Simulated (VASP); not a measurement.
# Geometry relaxation of SnS2 (part 1 of 4)

The run: geometry relaxation of SnS2 (slab, 6 atoms in the cell). Method and program: Kohn-Sham DFT of a periodic cell, LDA, VASP PAW LDA potentials, recommended, no spin polarisation (VASP 6.6.1).

The structure derives from an entry of the Crystallography Open Database.

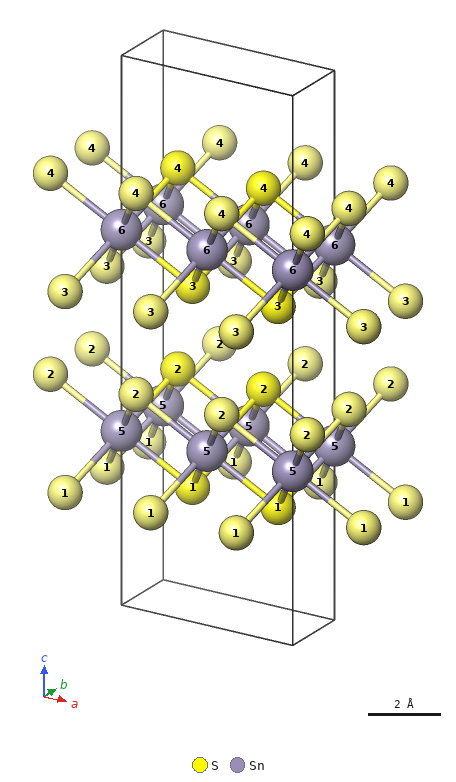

Fig. 1: The starting structure (ball-and-stick view of the 2 × 1 repeat of the cell, with the vacuum cut short, seen slightly off an axis; neighbours outside the cell are drawn fainter; atoms are numbered from 1 in the order of the input). Near neighbours in the crystal (not all of them lie inside the picture): S has 3 Sn at 2.55 to 2.56 Å; Sn has 6 S at 2.55 to 2.56 Å.

**INCAR**
```
SYSTEM = SnS2
ALGO = Normal ; EDIFF = 1E-7
EDIFFG = -0.005 ; ENCUT = 600
GGA = CA ; IBRION = 2
ISIF = 3 ; ISMEAR = 0
KPAR = 2 ; LASPH = .TRUE.
LATTICE_CONSTRAINTS = .TRUE. .TRUE. .FALSE. ; LCHARG = .FALSE.
LREAL = .FALSE. ; LWAVE = .FALSE.
NELM = 80 ; NSW = 90
PREC = Accurate ; SIGMA = 0.03
```

**KPOINTS**
```
k-points
0
G
  12 12 1
  0 0 0
```

**POSCAR**
```
SnS2                                    
1.0
    3.6216608584     -0.0000000000      0.0000000000
   -1.8108304292      3.1364503030      0.0000000000
    0.0000000000      0.0000000000     26.8020000000
  S               Sn            
     4     2
Direct
     0.6666666699999979    0.3333333300000021    0.3383276052455584
     0.3333333300000021    0.6666666699999979    0.4479661092313854
     0.6666666699999979    0.3333333300000021    0.5520338907686144
     0.3333333300000021    0.6666666699999979    0.6616723947544416
     1.0000000000000000    1.0000000000000000    0.3930630946389458
     1.0000000000000000    1.0000000000000000    0.6069369053610542
```

Launched with:
```bash
cat potpaw_LDA.64/S/POTCAR potpaw_LDA.64/Sn_d/POTCAR > POTCAR
mpirun -np 2 vasp_std > vasp.out
```

**OSZICAR**
```
N       E                     dE             d eps       ncg     rms          rms(c)
DAV:   1     0.508991093064E+03    0.50899E+03   -0.24949E+04  1298   0.174E+03
DAV:   2     0.392877944930E+02   -0.46970E+03   -0.45933E+03  1428   0.389E+02
DAV:   3    -0.274324286197E+02   -0.66720E+02   -0.65575E+02  1419   0.161E+02
DAV:   4    -0.309562332867E+02   -0.35238E+01   -0.35045E+01  1484   0.402E+01
DAV:   5    -0.310809911926E+02   -0.12476E+00   -0.12462E+00  1776   0.713E+00    0.126E+01
DAV:   6    -0.301227201824E+02    0.95827E+00   -0.20441E+00  1675   0.134E+01    0.864E+00
DAV:   7    -0.300513222274E+02    0.71398E-01   -0.96998E-01  1596   0.550E+00    0.119E+00
DAV:   8    -0.300191386125E+02    0.32184E-01   -0.18809E-01  1687   0.361E+00    0.948E-01
DAV:   9    -0.300192326593E+02   -0.94047E-04   -0.10172E-02  1516   0.534E-01    0.299E-01
DAV:  10    -0.300191507574E+02    0.81902E-04   -0.13815E-03  1727   0.361E-01    0.183E-01
DAV:  11    -0.300191795030E+02   -0.28746E-04   -0.31692E-04  1604   0.108E-01    0.504E-02
DAV:  12    -0.300191984610E+02   -0.18958E-04   -0.30761E-05  1741   0.287E-02    0.252E-02
DAV:  13    -0.300192482465E+02   -0.49785E-04   -0.13714E-05  1652   0.280E-02    0.492E-03
DAV:  14    -0.300192707852E+02   -0.22539E-04   -0.22261E-06  1324   0.865E-03    0.587E-03
DAV:  15    -0.300192862732E+02   -0.15488E-04   -0.68195E-07  1292   0.408E-03    0.391E-03
DAV:  16    -0.300193300849E+02   -0.43812E-04   -0.38123E-06  1278   0.551E-03    0.374E-03
DAV:  17    -0.300193445535E+02   -0.14469E-04   -0.12434E-06  1196   0.286E-03    0.301E-03
DAV:  18    -0.300193491894E+02   -0.46358E-05   -0.18099E-07  1101   0.180E-03    0.256E-03
DAV:  19    -0.300193526624E+02   -0.34730E-05   -0.76123E-08  1029   0.123E-03    0.154E-03
DAV:  20    -0.300193539221E+02   -0.12597E-05   -0.22819E-08   989   0.979E-04    0.572E-04
DAV:  21    -0.300193551739E+02   -0.12517E-05   -0.74645E-08  1024   0.860E-04    0.956E-04
DAV:  22    -0.300193555396E+02   -0.36576E-06   -0.85044E-09   974   0.504E-04    0.625E-04
DAV:  23    -0.300193559015E+02   -0.36193E-06   -0.54323E-09   960   0.343E-04    0.103E-04
DAV:  24    -0.300193562931E+02   -0.39155E-06   -0.61466E-09   975   0.246E-04    0.158E-04
DAV:  25    -0.300193564351E+02   -0.14201E-06   -0.99304E-10   953   0.171E-04    0.924E-05
DAV:  26    -0.300193565777E+02   -0.14262E-06   -0.23396E-09   953   0.137E-04    0.442E-05
DAV:  27    -0.300193566057E+02   -0.28000E-07    0.41423E-11   932   0.945E-05
   1 F= -.30019357E+02 E0= -.30019357E+02  d E =-.300194E+02
       N       E                     dE             d eps       ncg     rms          rms(c)
DAV:   1    -0.300197516407E+02   -0.39506E-03   -0.11106E-02  1533   0.124E+00    0.129E-01
DAV:   2    -0.300194720517E+02    0.27959E-03   -0.91425E-04  1555   0.355E-01    0.527E-02
DAV:   3    -0.300193954498E+02    0.76602E-04   -0.23964E-04  1657   0.172E-01    0.185E-02
DAV:   4    -0.300193905955E+02    0.48544E-05   -0.23509E-05  1840   0.388E-02    0.941E-03
DAV:   5    -0.300193889722E+02    0.16233E-05   -0.19630E-06  1686   0.150E-02    0.479E-03
DAV:   6    -0.300193887876E+02    0.18454E-06   -0.66641E-07  1408   0.681E-03    0.129E-03
DAV:   7    -0.300193887692E+02    0.18403E-07   -0.59490E-08   946   0.272E-03
   2 F= -.30019389E+02 E0= -.30019389E+02  d E =-.321635E-04
       N       E                     dE             d eps       ncg     rms          rms(c)
DAV:   1    -0.300193925095E+02   -0.37219E-05   -0.10319E-04  1540   0.119E-01    0.126E-02
DAV:   2    -0.300193899356E+02    0.25739E-05   -0.85368E-06  1561   0.342E-02    0.511E-03
DAV:   3    -0.300193892638E+02    0.67184E-06   -0.22136E-06  1626   0.164E-02    0.178E-03
DAV:   4    -0.300193892331E+02    0.30655E-07   -0.15335E-07   883   0.382E-03
   3 F= -.30019389E+02 E0= -.30019389E+02  d E =-.326274E-04
       N       E                     dE             d eps       ncg     rms          rms(c)
DAV:   1    -0.300194032994E+02   -0.14036E-04   -0.22002E-03  1393   0.271E-01    0.208E-02
DAV:   2    -0.300194089724E+02   -0.56730E-05   -0.11976E-04  1544   0.703E-02    0.803E-03
DAV:   3    -0.300194080072E+02    0.96517E-06   -0.55422E-06  1652   0.205E-02    0.573E-03
DAV:   4    -0.300194077421E+02    0.26515E-06   -0.10802E-06  1596   0.828E-03    0.304E-03
DAV:   5    -0.300194076926E+02    0.49419E-07   -0.13496E-07   925   0.425E-03
   4 F= -.30019408E+02 E0= -.30019408E+02  d E =-.184595E-04
       N       E                     dE             d eps       ncg     rms          rms(c)
DAV:   1    -0.300193999213E+02    0.78208E-05   -0.13344E-02  1379   0.668E-01    0.512E-02
DAV:   2    -0.300194345193E+02   -0.34598E-04   -0.73503E-04  1530   0.173E-01    0.197E-02
DAV:   3    -0.300194286183E+02    0.59009E-05   -0.34069E-05  1652   0.509E-02    0.141E-02
DAV:   4    -0.300194269420E+02    0.16763E-05   -0.66431E-06  1605   0.203E-02    0.764E-03
DAV:   5    -0.300194265414E+02    0.40057E-06   -0.10727E-06  1710   0.107E-02    0.338E-03
DAV:   6    -0.300194265080E+02    0.33412E-07   -0.27811E-07  1112   0.454E-03
   5 F= -.30019427E+02 E0= -.30019427E+02  d E =-.372749E-04
       N       E                     dE             d eps       ncg     rms          rms(c)
DAV:   1    -0.300194253575E+02    0.11839E-05   -0.47449E-03  1213   0.358E-01    0.239E-02
DAV:   2    -0.300194465967E+02   -0.21239E-04   -0.23447E-04  1636   0.103E-01    0.968E-03
DAV:   3    -0.300194455849E+02    0.10118E-05   -0.47595E-06  1787   0.170E-02    0.701E-03
DAV:   4    -0.300194455085E+02    0.76350E-07   -0.13335E-06  1271   0.636E-03    0.483E-03
DAV:   5    -0.300194455110E+02   -0.24911E-08   -0.94497E-08   904   0.309E-03
   6 F= -.30019446E+02 E0= -.30019446E+02  d E =-.190030E-04
       N       E                     dE             d eps       ncg     rms          rms(c)
DAV:   1    -0.300193136822E+02    0.13183E-03   -0.42604E-02  1206   0.107E+00    0.713E-02
DAV:   2    -0.300195032974E+02   -0.18962E-03   -0.20919E-03  1614   0.309E-01    0.286E-02
DAV:   3    -0.300194946508E+02    0.86466E-05   -0.42255E-05  1816   0.507E-02    0.207E-02
DAV:   4    -0.300194938646E+02    0.78621E-06   -0.12154E-05  1545   0.189E-02    0.147E-02
DAV:   5    -0.300194936138E+02    0.25080E-06   -0.99144E-07  1576   0.881E-03    0.940E-03
DAV:   6    -0.300194934728E+02    0.14100E-06   -0.19634E-06  1587   0.112E-02    0.190E-03
DAV:   7    -0.300194935135E+02   -0.40744E-07   -0.44310E-07  1257   0.399E-03
   7 F= -.30019494E+02 E0= -.30019494E+02  d E =-.670055E-04
       N       E                     dE             d eps       ncg     rms          rms(c)
DAV:   1    -0.300188219452E+02    0.67153E-03   -0.17077E-01  1199   0.215E+00    0.145E-01
DAV:   2    -0.300195901422E+02   -0.76820E-03   -0.84698E-03  1614   0.619E-01    0.579E-02
DAV:   3    -0.300195538784E+02    0.36264E-04   -0.17285E-04  1809   0.102E-01    0.414E-02
DAV:   4    -0.300195507074E+02    0.31710E-05   -0.50625E-05  1561   0.379E-02    0.294E-02
DAV:   5    -0.300195494546E+02    0.12528E-05   -0.39852E-06  1673   0.176E-02    0.189E-02
DAV:   6    -0.300195484760E+02    0.97859E-06   -0.81335E-06  1596   0.224E-02    0.406E-03
DAV:   7    -0.300195486190E+02   -0.14293E-06   -0.18689E-06  1345   0.780E-03    0.197E-03
DAV:   8    -0.300195486246E+02   -0.56716E-08   -0.62908E-08   939   0.177E-03
   8 F= -.30019549E+02 E0= -.30019549E+02  d E =-.122117E-03
       N       E                     dE             d eps       ncg     rms          rms(c)
DAV:   1    -0.300194141268E+02    0.13449E-03   -0.32915E-02  1199   0.944E-01    0.639E-02
DAV:   2    -0.300195635269E+02   -0.14940E-03   -0.16466E-03  1614   0.274E-01    0.255E-02
DAV:   3    -0.300195563359E+02    0.71910E-05   -0.33511E-05  1808   0.453E-02    0.183E-02
DAV:   4    -0.300195557239E+02    0.61206E-06   -0.97942E-06  1498   0.169E-02    0.129E-02
DAV:   5    -0.300195555123E+02    0.21157E-06   -0.77541E-07  1415   0.774E-03    0.826E-03
DAV:   6    -0.300195553595E+02    0.15282E-06   -0.16578E-06  1571   0.103E-02    0.169E-03
DAV:   7    -0.300195553874E+02   -0.27930E-07   -0.37778E-07  1250   0.374E-03
   9 F= -.30019555E+02 E0= -.30019555E+02  d E =-.128879E-03
       N       E                     dE             d eps       ncg     rms          rms(c)
DAV:   1    -0.300195585806E+02   -0.32211E-05   -0.28376E-04  1271   0.877E-02    0.519E-03
DAV:   2    -0.300195597432E+02   -0.11627E-05   -0.12788E-05  1767   0.248E-02    0.187E-03
DAV:   3    -0.300195596888E+02    0.54394E-07   -0.18960E-07   948   0.391E-03
  10 F= -.30019560E+02 E0= -.30019560E+02  d E =-.430143E-05
       N       E                     dE             d eps       ncg     rms          rms(c)
DAV:   1    -0.300195625610E+02   -0.28178E-05   -0.25433E-03  1257   0.262E-01    0.132E-02
DAV:   2    -0.300195727848E+02   -0.10224E-04   -0.11151E-04  1747   0.733E-02    0.658E-03
DAV:   3    -0.300195723913E+02    0.39348E-06   -0.19417E-06  1726   0.108E-02    0.486E-03
DAV:   4    -0.300195722862E+02    0.10514E-06   -0.50254E-07  1311   0.486E-03    0.296E-03
DAV:   5    -0.300195722638E+02    0.22398E-07   -0.61094E-08   869   0.301E-03
  11 F= -.30019572E+02 E0= -.30019572E+02  d E =-.168764E-04
       N       E                     dE             d eps       ncg     rms          rms(c)
DAV:   1    -0.300195569711E+02    0.15315E-04   -0.10151E-02  1250   0.524E-01    0.276E-02
DAV:   2    -0.300195981020E+02   -0.41131E-04   -0.45044E-04  1740   0.147E-01    0.128E-02
DAV:   3    -0.300195965615E+02    0.15405E-05   -0.77297E-06  1704   0.221E-02    0.917E-03
DAV:   4    -0.300195961897E+02    0.37175E-06   -0.21595E-06  1606   0.966E-03    0.551E-03
DAV:   5    -0.300195961126E+02    0.77120E-07   -0.17223E-07   953   0.469E-03
  12 F= -.30019596E+02 E0= -.30019596E+02  d E =-.407252E-04
       N       E                     dE             d eps       ncg     rms          rms(c)
DAV:   1    -0.300194815062E+02    0.11468E-03   -0.40598E-02  1250   0.105E+00    0.554E-02
DAV:   2    -0.300196466936E+02   -0.16519E-03   -0.18066E-03  1740   0.295E-01    0.256E-02
DAV:   3    -0.300196405166E+02    0.61770E-05   -0.30851E-05  1704   0.442E-02    0.183E-02
DAV:   4    -0.300196389963E+02    0.15203E-05   -0.86569E-06  1630   0.194E-02    0.110E-02
DAV:   5    -0.300196386439E+02    0.35235E-06   -0.80830E-07  1472   0.942E-03    0.647E-03
DAV:   6    -0.300196385816E+02    0.62374E-07   -0.12437E-06  1623   0.961E-03    0.171E-03
DAV:   7    -0.300196385994E+02   -0.17799E-07   -0.24175E-07  1072   0.335E-03
  13 F= -.30019639E+02 E0= -.30019639E+02  d E =-.832120E-04
       N       E                     dE             d eps       ncg     rms          rms(c)
DAV:   1    -0.300190628504E+02    0.57573E-03   -0.16258E-01  1250   0.210E+00    0.112E-01
DAV:   2    -0.300197369382E+02   -0.67409E-03   -0.73435E-03  1740   0.594E-01    0.516E-02
DAV:   3    -0.300197111316E+02    0.25807E-04   -0.12296E-04  1704   0.885E-02    0.372E-02
DAV:   4    -0.300197047218E+02    0.64098E-05   -0.35342E-05  1622   0.393E-02    0.224E-02
DAV:   5    -0.300197030744E+02    0.16474E-05   -0.33722E-06  1688   0.191E-02    0.130E-02
DAV:   6    -0.300197025762E+02    0.49819E-06   -0.48533E-06  1663   0.193E-02    0.343E-03
DAV:   7    -0.300197026514E+02   -0.75182E-07   -0.10214E-06  1407   0.645E-03    0.248E-03
DAV:   8    -0.300197026514E+02   -0.10004E-10   -0.54617E-08   925   0.167E-03
  14 F= -.30019703E+02 E0= -.30019703E+02  d E =-.147264E-03
       N       E                     dE             d eps       ncg     rms          rms(c)
DAV:   1    -0.300171573033E+02    0.25453E-02   -0.65026E-01  1257   0.422E+00    0.225E-01
DAV:   2    -0.300198849527E+02   -0.27276E-02   -0.29631E-02  1733   0.119E+00    0.104E-01
DAV:   3    -0.300197827451E+02    0.10221E-03   -0.48330E-04  1704   0.176E-01    0.750E-02
DAV:   4    -0.300197560387E+02    0.26706E-04   -0.14188E-04  1614   0.794E-02    0.448E-02
DAV:   5    -0.300197490312E+02    0.70076E-05   -0.13602E-05  1702   0.382E-02    0.261E-02
DAV:   6    -0.300197466076E+02    0.24236E-05   -0.19251E-05  1648   0.385E-02    0.693E-03
DAV:   7    -0.300197468590E+02   -0.25143E-06   -0.40497E-06  1423   0.128E-02    0.497E-03
DAV:   8    -0.300197468265E+02    0.32457E-07   -0.28162E-07  1152   0.357E-03
  15 F= -.30019747E+02 E0= -.30019747E+02  d E =-.191439E-03
       N       E                     dE             d eps       ncg     rms          rms(c)
DAV:   1    -0.300196765758E+02    0.70283E-04   -0.18416E-02  1250   0.706E-01    0.359E-02
DAV:   2    -0.300197511433E+02   -0.74567E-04   -0.81010E-04  1754   0.198E-01    0.181E-02
DAV:   3    -0.300197482659E+02    0.28774E-05   -0.13593E-05  1698   0.291E-02    0.132E-02
DAV:   4    -0.300197474986E+02    0.76731E-06   -0.40461E-06  1615   0.134E-02    0.787E-03
DAV:   5    -0.300197473451E+02    0.15350E-06   -0.37018E-07  1076   0.649E-03    0.466E-03
DAV:   6    -0.300197473348E+02    0.10249E-07   -0.66453E-07  1331   0.639E-03
  16 F= -.30019747E+02 E0= -.30019747E+02  d E =-.191947E-03
       N       E                     dE             d eps       ncg     rms          rms(c)
DAV:   1    -0.300197262661E+02    0.21079E-04   -0.54919E-03  1257   0.386E-01    0.198E-02
DAV:   2    -0.300197486574E+02   -0.22391E-04   -0.24285E-04  1747   0.108E-01    0.977E-03
DAV:   3    -0.300197477938E+02    0.86368E-06   -0.39511E-06  1712   0.158E-02    0.718E-03
DAV:   4    -0.300197475666E+02    0.22716E-06   -0.11920E-06  1518   0.734E-03    0.423E-03
DAV:   5    -0.300197475276E+02    0.39003E-07   -0.10837E-07   904   0.374E-03
  17 F= -.30019748E+02 E0= -.30019748E+02  d E =-.192140E-03
       N       E                     dE             d eps       ncg     rms          rms(c)
DAV:   1    -0.300197438663E+02    0.37003E-05   -0.92433E-04  1250   0.159E-01    0.854E-03
DAV:   2    -0.300197477941E+02   -0.39278E-05   -0.42400E-05  1723   0.453E-02    0.414E-03
DAV:   3    -0.300197476303E+02    0.16382E-06   -0.67625E-07  1371   0.674E-03    0.299E-03
DAV:   4    -0.300197475886E+02    0.41730E-07   -0.21244E-07   900   0.307E-03
  18 F= -.30019748E+02 E0= -.30019748E+02  d E =-.192201E-03
       N       E                     dE             d eps       ncg     rms          rms(c)
DAV:   1    -0.300197464711E+02    0.11592E-05   -0.14991E-03  1338   0.222E-01    0.154E-02
DAV:   2    -0.300197514793E+02   -0.50083E-05   -0.73745E-05  1476   0.586E-02    0.640E-03
DAV:   3    -0.300197510939E+02    0.38546E-06   -0.43939E-06  1673   0.153E-02    0.452E-03
DAV:   4    -0.300197509142E+02    0.17966E-06   -0.58201E-07  1372   0.670E-03    0.211E-03
DAV:   5    -0.300197508593E+02    0.54885E-07   -0.10130E-07   869   0.432E-03
  19 F= -.30019751E+02 E0= -.30019751E+02  d E =-.327073E-05
       N       E                     dE             d eps       ncg     rms          rms(c)
DAV:   1    -0.300197483479E+02    0.25663E-05   -0.12742E-03  1338   0.205E-01    0.137E-02
DAV:   2    -0.300197526654E+02   -0.43174E-05   -0.62139E-05  1483   0.537E-02    0.586E-03
DAV:   3    -0.300197523648E+02    0.30058E-06   -0.37052E-06  1664   0.138E-02    0.428E-03
DAV:   4    -0.300197522114E+02    0.15343E-06   -0.46711E-07  1236   0.611E-03    0.204E-03
DAV:   5    -0.300197521646E+02    0.46784E-07   -0.95458E-08   855   0.415E-03
  20 F= -.30019752E+02 E0= -.30019752E+02  d E =-.457600E-05
```

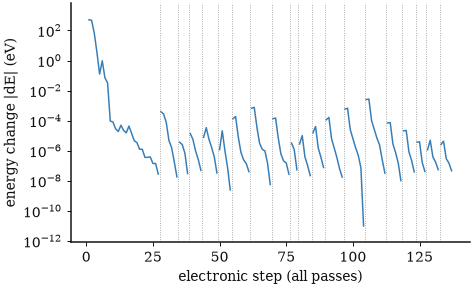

Fig. 2: Convergence of the self-consistent field: energy change |dE| against the electronic step. Each stretch between dotted lines is the SCF of one geometry step of a relaxation. The 20 ionic steps take 3 to 27 electronic steps each. The density is held fixed in the first few steps, and dE rises again when its update begins.

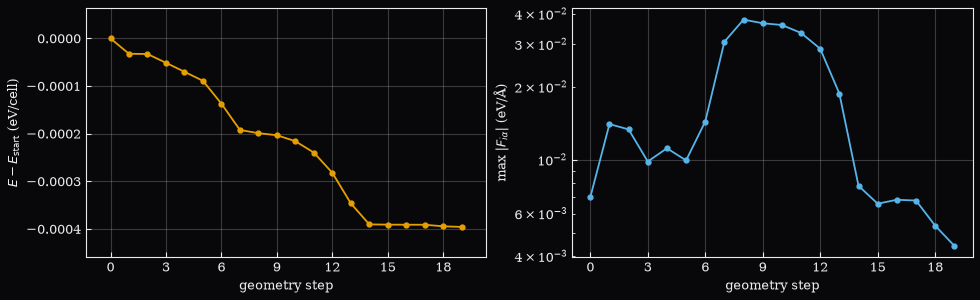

Fig. 3: Progress of the relaxation, step by step (steps are counted from 0).

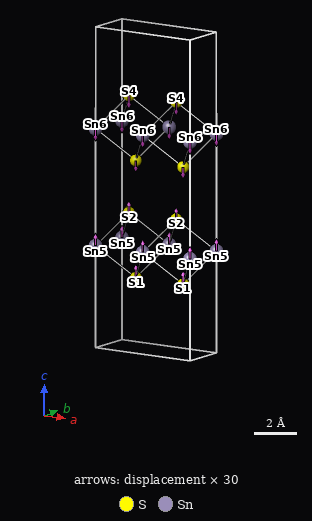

Fig. 4: The starting structure with the displacements as pink arrows, magnified 30 times (ball-and-stick view of the 2 × 1 repeat of the cell, with the vacuum cut short, seen slightly off an axis). The largest moves relative to the cell, 0.023 Å, are those of S1 and S4. Largest moves by element: S 0.023 Å, Sn 0.022 Å. In the plane the drawn cell goes a 7.243 → 7.249 Å (+0.1 %), b 3.622 → 3.624 Å (+0.1 %). The energy falls by 0.4 meV per cell of the calculation in 19 geometry steps. Largest force component: 0.007 eV/Å at the start, 0.0044 eV/Å at the end. (Atoms are counted from 1 in the order of the input.)

**Parts of OUTCAR**
```
SYSTEM = SnS2
   EDIFF = 1E-7
   EDIFFG = -0.005
   ENCUT = 600
   GGA = CA
   IBRION = 2
   ISIF = 3
   ISMEAR = 0
   LASPH = .TRUE.
   LREAL = .FALSE.
   NELM = 80
   NSW = 90
   PREC = Accurate

 ion  position               nearest neighbor table
   1  0.667  0.333  0.338-   5 2.55   5 2.55   5 2.55
   2  0.333  0.667  0.448-   5 2.56   5 2.56   5 2.56
   3  0.667  0.333  0.552-   6 2.56   6 2.56   6 2.56
   4  0.333  0.667  0.662-   6 2.55   6 2.55   6 2.55
   5  0.000  0.000  0.393-   1 2.55   1 2.55   1 2.55   2 2.56   2 2.56   2 2.56
   6  0.000  0.000  0.607-   4 2.55   4 2.55   4 2.55   3 2.56   3 2.56   3 2.56

  LATTYP: Found a hexagonal cell.
 ALAT       =     3.6216608584
 C/A-ratio  =     7.4004720618

  Lattice vectors:

 A1 = (   3.6216608584,   0.0000000000,   0.0000000000)
 A2 = (  -1.8108304292,   3.1364503030,   0.0000000000)
 A3 = (   0.0000000000,   0.0000000000,  26.8020000000)

Analysis of symmetry for initial positions (statically):
=====================================================================
 Subroutine PRICEL returns:
 Original cell was already a primitive cell.

 Routine SETGRP: Setting up the symmetry group for a
 hexagonal supercell.

 Subroutine GETGRP returns: Found 12 space group operations
 (whereof 12 operations were pure point group operations)
 out of a pool of 24 trial point group operations.

The static configuration has the point symmetry D_3d.

Analysis of symmetry for dynamics (positions and initial velocities):
=====================================================================
 Subroutine PRICEL returns:
 Original cell was already a primitive cell.
```

Timing: the LDA cell relaxation behind this (6 atoms in its input) needed 11 min (wall time) on 2 MPI ranks of AMD EPYC 9R45 (Zen 5). The host was shared, so the time is rough.
